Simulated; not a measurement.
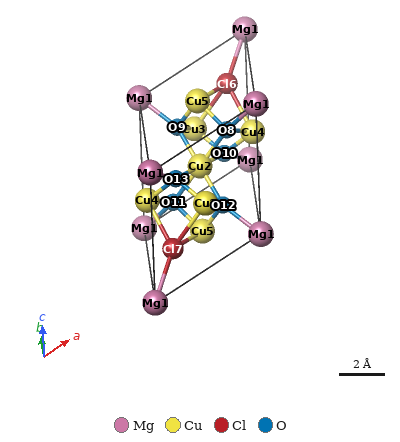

**Figure 1.** The structure as given in the input (ball-and-stick view of the reduced cell, seen at an oblique angle; atoms are numbered from 1 in the order of the input).

**Run report: MgCu₄Cl₂O₆, geometry relaxation (part 1 of 3)**

System: MgCu₄Cl₂O₆ (C2/m, 13 atoms in the cell).
Method: DFT, PBE, plane-wave PAW, default files, scalar-relativistic, no spin polarisation.

The structure derives from a Materials Project entry. It belongs to a series of runs on one base structure; here: ions relaxed at fixed cell. Figures and captions count atoms from 1; the log counts them from 0 in places.

Input file
```yaml
crystal:
  lattice:
    - [5.082523721, -3.11098469, 0.0]
    - [5.082523721, 3.11098469, 0.0]
    - [-3.147550238, 0.0, 5.0311771773]
  atoms:
    - { symbol: Mg, position: [0.0, 0.0, 0.0] }
    - { symbol: Cu, position: [0.5, 0.5, 0.5] }
    - { symbol: Cu, position: [0.0, 0.5, 0.5] }
    - { symbol: Cu, position: [0.5, 0.5, 0.0] }
    - { symbol: Cu, position: [0.5, 0.0, 0.5] }
    - { symbol: Cl, position: [0.1980635, 0.1980635, 0.802109] }
    - { symbol: Cl, position: [0.8019365, 0.8019365, 0.197891] }
    - { symbol: O, position: [0.675445, 0.251654, 0.747218] }
    - { symbol: O, position: [0.250452, 0.250452, 0.322531] }
    - { symbol: O, position: [0.251654, 0.675445, 0.747218] }
    - { symbol: O, position: [0.324555, 0.748346, 0.252782] }
    - { symbol: O, position: [0.749548, 0.749548, 0.677469] }
    - { symbol: O, position: [0.748346, 0.324555, 0.252782] }
kpoints:
  mp_grid: { grid: [7, 7, 7] }
scf:
  occupations: { method: fermi_dirac, width: 0.05 }
hamiltonian:
  xc: pbe
  pseudopotentials: { kind: paw }
output:
  forces: true
  stress: true
  populations: true
  efg:
    quadrupole_moments_barn: { Mg: 0.1994, Cu: -0.22, Cl: -0.08112, O: -0.02558 }
    contact_densities: true
  write_density: true
  write_potential: true
  elf: true
  volumetric_format: npy
relax:
  f_tol: 0.02
  max_steps: 60
```

Machine: 1 thread of Arm Neoverse N1, 24 GiB of memory available, shared host.

Launch command:
```bash
dft run input.yaml --threads 1 --pin off --max-ram 3072MiB --backend cpu --events-out ev --progress --plain --runs-dir out
```

What the program printed
```
Warning: output.stress: scf.convergence.dr2_threshold = 1e-7 eV (the SCF's general default) is looser than the 1.3e-9 eV advised for a printed stress (1e-10 eV for each atom of the cell: 13). What an SCF threshold leaves in a stress goes as its square root, and in the free energy as the threshold itself, and one threshold admits the most on a small cell: of the crystals measured, under no hybrid functional and no lock of the moments, on runs that ended without the residual-converged pass, on stresses that held no estimate of that error, the worst erred by over 100 MPa in a component at 1e-7 eV an atom and by under 5 at 1e-10. Every solve of this run answers to scf.convergence.dr2_threshold, and the tensor of one is reported: a single SCF on the reported geometry and on this run's grids (its basis.xc_grid and basis.ecutrho_ratio typed), with scf.convergence.dr2_threshold at 1.3e-9 eV or tighter, prints it and tightens no other solve. Else set scf.convergence.dr2_threshold to 1.3e-9 eV or tighter. The threshold is an SCF's pass mark: one that does not reach it within its budget of iterations ends unconverged, or closes short of it on a stop that the run arms, and scf.convergence.dr2_threshold's page says what that costs each kind of run
Engine: dft, aarch64-unknown-linux-gnu
Pseudopotentials: kind: paw
Pseudopotential: Mg, paw, valence charge 10, recommended cutoff 420 eV (normal), Mg.paw
Pseudopotential: Cu, paw, valence charge 19, recommended cutoff 420 eV (normal), Cu.paw
Pseudopotential: Cl, paw, valence charge 7, recommended cutoff 420 eV (normal), Cl.paw
Pseudopotential: O, paw, valence charge 6, recommended cutoff 420 eV (normal), O.paw
Functional definition: PBE
  parameter kappa = 0.804
  parameter beta = 0.06672455060314922
  exchange = pbe_x(kappa = kappa, mu = beta*pi^2/3)
  correlation = pbe_c(beta = beta)
Crystal: 13 atoms, lattice volume = 159.102 Å³
Basis set: ecut = 420 eV, 3103 PW (Γ), exchange–correlation on 80×80×80 points (8 copies of the dense FFT grid, shifted against one another)
Bands: 82, of which v1, the nominal top of the filled ones, is band 68 counted from 1 (67 counted from 0)
Symmetry: 4 space group operations
Space group: C2/m (ITA 12), of the structure as read, at distance tolerance 5.4e-5 Å
k-points: 100 of 343
Non-local potential: Mg, projectors of the file, l = 0: 3, l = 1: 2, l = 2: 1
Non-local potential: Cu, projectors of the file, l = 0: 3, l = 1: 2, l = 2: 3, l = 3: 1
Non-local potential: Cl, projectors of the file, l = 0: 2, l = 1: 2, l = 2: 2
Non-local potential: O, projectors of the file, l = 0: 2, l = 1: 2, l = 2: 1
PAW form: soft (Blöchl's): semilocal exchange-correlation on the pseudo side does not see the compensation charge
PAW one-centre angular grid: Mg, 110 points (default); XC on 64 Gauss nodes
PAW one-centre angular grid: Cu, 590 points (default); XC on 64 Gauss nodes
PAW one-centre angular grid: Cl, 110 points (default); XC on 64 Gauss nodes
PAW one-centre angular grid: O, 110 points (default); XC on 64 Gauss nodes
Initial density: superposition of atomic densities (neutral atoms: chi_scale 0, normalization atom), corrected by the library's trained network
Initial wavefunctions: pseudopotential atomic-orbital guess
Functional: x = pbe(κ = 0.804, μ = 0.2195149727645171), c = pbe(β = 0.06672455060314922)
SCF iter   1: F=—  HF=-33982.250523 eV  |F-HF|=—  |Δ(HF+E_count)|=         —  Δρ=1.03e-2  dr2=1.79e-1  ethr=1.77e-3  ⟨swp⟩=6.0  Hψ=30913  notcnv=0  defer=22
preconditioner: auto → LDOS  [metal: Δε(μ)=0.002 eV  Ē_g=11.554 eV  σ=0.050 eV  W_gap=0.01  n_scr=58 (ndim 8)  ℏωp=28.8 eV  f_vac=0.063  D(μ)=9.24/eV (n_scr^D=94)  β→1.0]
SCF iter   2: F=—  HF=-33982.231658 eV  |F-HF|=—  |Δ(HF+E_count)|=   1.89e-2  Δρ=4.45e-3  dr2=1.81e-2  ethr=1.32e-4  ⟨swp⟩=2.9  Hψ=15183  notcnv=0  defer=264
SCF iter   3: F=—  HF=-33982.229943 eV  |F-HF|=—  |Δ(HF+E_count)|=   1.71e-3  Δρ=5.21e-3  dr2=3.80e-2  ethr=1.33e-5  ⟨swp⟩=2.0  Hψ=15306  notcnv=0  defer=264
SCF iter   4: F=—  HF=-33982.225037 eV  |F-HF|=—  |Δ(HF+E_count)|=   4.91e-3  Δρ=1.14e-3  dr2=2.63e-3  ethr=1.33e-5  ⟨swp⟩=2.0  Hψ=11198  notcnv=0  defer=264
SCF iter   5: F=—  HF=-33982.224898 eV  |F-HF|=—  |Δ(HF+E_count)|=   1.39e-4  Δρ=1.11e-3  dr2=1.37e-3  ethr=1.93e-6  ⟨swp⟩=2.2  Hψ=11287  notcnv=0  defer=264
SCF iter   6: F=—  HF=-33982.224718 eV  |F-HF|=—  |Δ(HF+E_count)|=   1.80e-4  Δρ=3.03e-4  dr2=1.44e-4  ethr=1.01e-6  ⟨swp⟩=2.6  Hψ=12230  notcnv=0  defer=264
SCF iter   7: F=—  HF=-33982.224710 eV  |F-HF|=—  |Δ(HF+E_count)|=   8.01e-6  Δρ=1.55e-4  dr2=3.50e-5  ethr=1.06e-7  ⟨swp⟩=1.8  Hψ=8264  notcnv=0  defer=264
SCF iter   8: F=-33982.224711 eV  HF=-33982.224711 eV  |F-HF|=4.26e-7  |Δ(HF+E_count)|=   8.04e-7  Δρ=2.81e-5  dr2=7.17e-7  ethr=7.35e-9  ⟨swp⟩=8.9  Hψ=60455  notcnv=0
SCF 1 converged in 8 iterations: F = -33982.224711 eV  dr2 = 7.17e-7
  Residual-converged pass: ⟨swp⟩=1.0  Hψ=8600  notcnv=0  max |occ|·‖R‖ = 7.1e-9 eV (tolerance 1.0e-8 eV)  dr2=7.17e-7  dr2_onsite=2.28e-7  max |Δocc| = 2.5e-11
  greatest PAW one-centre occupation: 1.000 electrons in one spin orbital (limit 2), on the Cu atom at site 1 (counted from 0), in its partial waves of l = 0
relax step   1: F+E_penalty+E_count = -33982.22471055 eV  Δ(F+E_penalty+E_count) = +0.000e0 eV  max|allowed force component| = 1.008e-1 eV/Å  Δτ_max = 0.0000 Å  (8 SCF iters, dr2 threshold 1.00e-5 eV, accepted)
Initial density: handed on by an earlier stage of this run
Initial wavefunctions: those handed on with the density
iter 1 solved again at ethr=4.32e-6 eV; its pass at ethr=3.10e-3 eV (dr2=5.88e-3 eV) is discarded
SCF iter   1: F=—  HF=-33982.227597 eV  |F-HF|=—  |Δ(HF+E_count)|=         —  Δρ=2.11e-3  dr2=5.92e-3  ethr=4.32e-6  ⟨swp⟩=1.0  Hψ=20019  notcnv=0  defer=260
preconditioner: auto → LDOS  [metal: Δε(μ)=0.002 eV  Ē_g=11.562 eV  σ=0.050 eV  W_gap=0.01  n_scr=58 (ndim 8)  ℏωp=28.8 eV  f_vac=0.062  D(μ)=10.68/eV (n_scr^D=112)  β→1.0]
SCF iter   2: F=—  HF=-33982.227205 eV  |F-HF|=—  |Δ(HF+E_count)|=   3.92e-4  Δρ=6.66e-4  dr2=4.95e-4  ethr=4.32e-6  ⟨swp⟩=1.0  Hψ=7940  notcnv=0  defer=260
SCF iter   3: F=—  HF=-33982.227329 eV  |F-HF|=—  |Δ(HF+E_count)|=   1.24e-4  Δρ=8.01e-4  dr2=7.82e-4  ethr=3.64e-7  ⟨swp⟩=2.7  Hψ=13636  notcnv=0  defer=260
SCF iter   4: F=—  HF=-33982.227275 eV  |F-HF|=—  |Δ(HF+E_count)|=   5.39e-5  Δρ=2.71e-4  dr2=9.68e-5  ethr=3.64e-7  ⟨swp⟩=2.0  Hψ=8581  notcnv=0  defer=260
SCF iter   5: F=—  HF=-33982.227266 eV  |F-HF|=—  |Δ(HF+E_count)|=   9.41e-6  Δρ=1.38e-4  dr2=3.07e-5  ethr=7.12e-8  ⟨swp⟩=1.0  Hψ=7940  notcnv=0  defer=260
SCF iter   6: F=—  HF=-33982.227265 eV  |F-HF|=—  |Δ(HF+E_count)|=   6.68e-7  Δρ=1.99e-4  dr2=5.32e-5  ethr=2.26e-8  ⟨swp⟩=1.0  Hψ=7940  notcnv=0  defer=260
SCF iter   7: F=—  HF=-33982.227263 eV  |F-HF|=—  |Δ(HF+E_count)|=   2.63e-6  Δρ=8.83e-5  dr2=1.05e-5  ethr=2.26e-8  ⟨swp⟩=1.0  Hψ=7940  notcnv=0  defer=260
SCF iter   8: F=—  HF=-33982.227263 eV  |F-HF|=—  |Δ(HF+E_count)|=   9.42e-8  Δρ=1.02e-4  dr2=1.46e-5  ethr=7.69e-9  ⟨swp⟩=1.0  Hψ=7940  notcnv=0  defer=260
SCF iter   9: F=—  HF=-33982.227262 eV  |F-HF|=—  |Δ(HF+E_count)|=   7.55e-7  Δρ=3.24e-5  dr2=1.57e-6  ethr=7.69e-9  ⟨swp⟩=1.0  Hψ=7940  notcnv=0  defer=260
SCF iter  10: F=-33982.227262 eV  HF=-33982.227262 eV  |F-HF|=1.12e-9  |Δ(HF+E_count)|=   1.50e-9  Δρ=8.33e-6  dr2=6.70e-8  ethr=4.67e-10  ⟨swp⟩=7.2  Hψ=47308  notcnv=0
SCF 2 converged in 10 iterations: F = -33982.227262 eV  dr2 = 6.70e-8
relax step   2: F+E_penalty+E_count = -33982.22726187 eV  Δ(F+E_penalty+E_count) = -2.551e-3 eV  max|allowed force component| = 6.655e-2 eV/Å  Δτ_max = 0.0048 Å  (10 SCF iters, dr2 threshold 6.36e-7 eV, accepted)
SCF iter   1: F=—  HF=-33982.229542 eV  |F-HF|=—  |Δ(HF+E_count)|=         —  Δρ=2.79e-3  dr2=1.01e-2  ethr=8.52e-5  ⟨swp⟩=2.4  Hψ=11623  notcnv=0  defer=257
preconditioner: auto → LDOS  [metal: Δε(μ)=0.001 eV  Ē_g=11.571 eV  σ=0.050 eV  W_gap=0.00  n_scr=58 (ndim 8)  ℏωp=28.8 eV  f_vac=0.063  D(μ)=10.74/eV (n_scr^D=112)  β→1.0]
SCF iter   2: F=—  HF=-33982.228909 eV  |F-HF|=—  |Δ(HF+E_count)|=   6.33e-4  Δρ=1.06e-3  dr2=1.20e-3  ethr=7.40e-6  ⟨swp⟩=1.0  Hψ=9500  notcnv=0  defer=257
SCF iter   3: F=—  HF=-33982.228996 eV  |F-HF|=—  |Δ(HF+E_count)|=   8.68e-5  Δρ=1.15e-3  dr2=1.50e-3  ethr=8.80e-7  ⟨swp⟩=2.4  Hψ=11675  notcnv=0  defer=257
SCF iter   4: F=—  HF=-33982.228832 eV  |F-HF|=—  |Δ(HF+E_count)|=   1.64e-4  Δρ=3.46e-4  dr2=1.64e-4  ethr=8.80e-7  ⟨swp⟩=1.0  Hψ=7945  notcnv=0  defer=257
SCF iter   5: F=—  HF=-33982.228835 eV  |F-HF|=—  |Δ(HF+E_count)|=   2.76e-6  Δρ=1.98e-4  dr2=6.72e-5  ethr=1.20e-7  ⟨swp⟩=1.0  Hψ=7943  notcnv=0  defer=257
SCF iter   6: F=—  HF=-33982.228898 eV  |F-HF|=—  |Δ(HF+E_count)|=   6.38e-5  Δρ=2.44e-4  dr2=7.92e-5  ethr=4.94e-8  ⟨swp⟩=1.0  Hψ=7946  notcnv=0  defer=257
SCF iter   7: F=—  HF=-33982.228895 eV  |F-HF|=—  |Δ(HF+E_count)|=   3.94e-6  Δρ=9.58e-5  dr2=1.22e-5  ethr=4.94e-8  ⟨swp⟩=1.0  Hψ=7943  notcnv=0  defer=257
SCF iter   8: F=—  HF=-33982.228895 eV  |F-HF|=—  |Δ(HF+E_count)|=   8.44e-7  Δρ=1.58e-4  dr2=3.49e-5  ethr=8.97e-9  ⟨swp⟩=1.0  Hψ=7943  notcnv=0  defer=257  recentre
SCF iter   9: F=—  HF=-33982.228894 eV  |F-HF|=—  |Δ(HF+E_count)|=   1.87e-6  Δρ=4.48e-5  dr2=3.03e-6  ethr=8.97e-9  ⟨swp⟩=1.8  Hψ=8104  notcnv=0  defer=257
SCF iter  10: F=-33982.228894 eV  HF=-33982.228894 eV  |F-HF|=4.97e-8  |Δ(HF+E_count)|=   4.90e-8  Δρ=9.91e-6  dr2=9.58e-8  ethr=7.35e-11  ⟨swp⟩=7.0  Hψ=51039  notcnv=0
SCF 3 converged in 10 iterations: F = -33982.228894 eV  dr2 = 9.58e-8
relax step   3: F+E_penalty+E_count = -33982.22889351 eV  Δ(F+E_penalty+E_count) = -1.632e-3 eV  max|allowed force component| = 2.638e-2 eV/Å  Δτ_max = 0.0081 Å  (10 SCF iters, accepted)
SCF iter   1: F=—  HF=-33982.239015 eV  |F-HF|=—  |Δ(HF+E_count)|=         —  Δρ=7.78e-3  dr2=4.56e-2  ethr=1.07e-3  ⟨swp⟩=3.6  Hψ=12906  notcnv=0  defer=263
preconditioner: auto → LDOS  [metal: Δε(μ)=0.001 eV  Ē_g=11.615 eV  σ=0.050 eV  W_gap=0.01  n_scr=58 (ndim 8)  ℏωp=28.8 eV  f_vac=0.063  D(μ)=10.31/eV (n_scr^D=112)  β→1.0]
SCF iter   2: F=—  HF=-33982.245084 eV  |F-HF|=—  |Δ(HF+E_count)|=   6.07e-3  Δρ=7.67e-3  dr2=2.42e-2  ethr=3.35e-5  ⟨swp⟩=2.0  Hψ=17003  notcnv=0  defer=263
SCF iter   3: F=—  HF=-33982.231135 eV  |F-HF|=—  |Δ(HF+E_count)|=   1.39e-2  Δρ=1.66e-3  dr2=2.86e-3  ethr=1.78e-5  ⟨swp⟩=2.0  Hψ=15012  notcnv=0  defer=263
SCF iter   4: F=—  HF=-33982.230402 eV  |F-HF|=—  |Δ(HF+E_count)|=   7.34e-4  Δρ=6.30e-4  dr2=6.18e-4  ethr=2.11e-6  ⟨swp⟩=1.7  Hψ=8081  notcnv=0  defer=263
SCF iter   5: F=—  HF=-33982.230393 eV  |F-HF|=—  |Δ(HF+E_count)|=   8.80e-6  Δρ=6.37e-4  dr2=5.06e-4  ethr=4.55e-7  ⟨swp⟩=2.5  Hψ=12103  notcnv=0  defer=263
SCF iter   6: F=—  HF=-33982.230363 eV  |F-HF|=—  |Δ(HF+E_count)|=   2.96e-5  Δρ=2.62e-4  dr2=9.18e-5  ethr=3.72e-7  ⟨swp⟩=1.0  Hψ=7937  notcnv=0  defer=263
SCF iter   7: F=—  HF=-33982.230384 eV  |F-HF|=—  |Δ(HF+E_count)|=   2.12e-5  Δρ=2.86e-4  dr2=1.09e-4  ethr=6.75e-8  ⟨swp⟩=1.0  Hψ=7937  notcnv=0  defer=263
SCF iter   8: F=—  HF=-33982.230380 eV  |F-HF|=—  |Δ(HF+E_count)|=   4.57e-6  Δρ=1.98e-4  dr2=5.25e-5  ethr=6.75e-8  ⟨swp⟩=1.0  Hψ=7937  notcnv=0  defer=263
SCF iter   9: F=—  HF=-33982.230377 eV  |F-HF|=—  |Δ(HF+E_count)|=   2.82e-6  Δρ=6.63e-5  dr2=6.11e-6  ethr=3.86e-8  ⟨swp⟩=1.0  Hψ=7937  notcnv=0  defer=263
SCF iter  10: F=—  HF=-33982.230377 eV  |F-HF|=—  |Δ(HF+E_count)|=   6.69e-8  Δρ=3.97e-5  dr2=2.13e-6  ethr=4.49e-9  ⟨swp⟩=1.0  Hψ=7937  notcnv=0  defer=263
SCF iter  11: F=—  HF=-33982.230377 eV  |F-HF|=—  |Δ(HF+E_count)|=   7.59e-8  Δρ=8.79e-6  dr2=1.04e-7  ethr=1.57e-9  ⟨swp⟩=1.0  Hψ=7937  notcnv=0  defer=263
SCF iter  12: F=-33982.230377 eV  HF=-33982.230377 eV  |F-HF|=8.01e-9  |Δ(HF+E_count)|=  6.62e-10  Δρ=2.61e-6  dr2=8.58e-9  ethr=7.35e-11  ⟨swp⟩=7.0  Hψ=45102  notcnv=0
SCF 4 converged in 12 iterations: F = -33982.230377 eV  dr2 = 8.58e-9
relax step   4: F+E_penalty+E_count = -33982.23037675 eV  Δ(F+E_penalty+E_count) = -1.483e-3 eV  max|allowed force component| = 1.346e-2 eV/Å  Δτ_max = 0.0358 Å  (12 SCF iters, accepted)
```

Time and hardware: the run behind this (13 atoms in its input) needed 16 min (wall time) on one thread of Arm Neoverse N1. The machine was shared, and the program was a development build.
